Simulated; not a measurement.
# Mg on the Ga site in GaN: how the atoms around it move

Mg on the Ga site in GaN, a crystal with space group P6₃mc: neutral, in a supercell of 72 atoms whose total spin moment was set to 1 μB. The atoms were relaxed with r²SCAN.

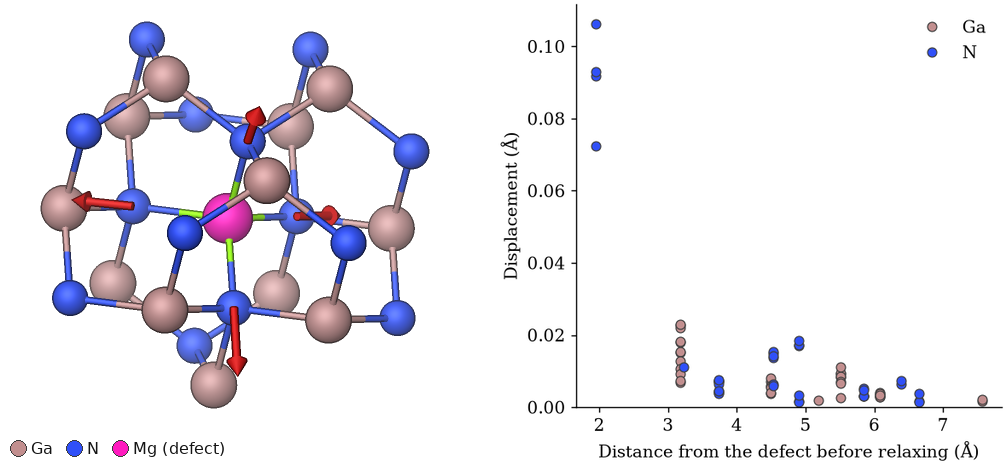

Left: the surroundings of the defect before relaxing, with arrows 14 times as long as the displacements. Right: how far each other atom moves.

The nearest neighbours of the Mg atom are four N. Their distance from it grows from 1.95 to 2.04 Å on average. The largest displacement of another atom is 0.11 Å; beyond 4.8 Å, half the shortest distance between a defect and its periodic image, no atom moves by more than 0.02 Å.

Run time: 4.9 min on 8 threads of Arm Neoverse V1, shared host (relaxation of atoms, r2SCAN, spin-polarised, MgGa35N36, 72 atoms, k-mesh 1×1×1, cutoff 500 eV).
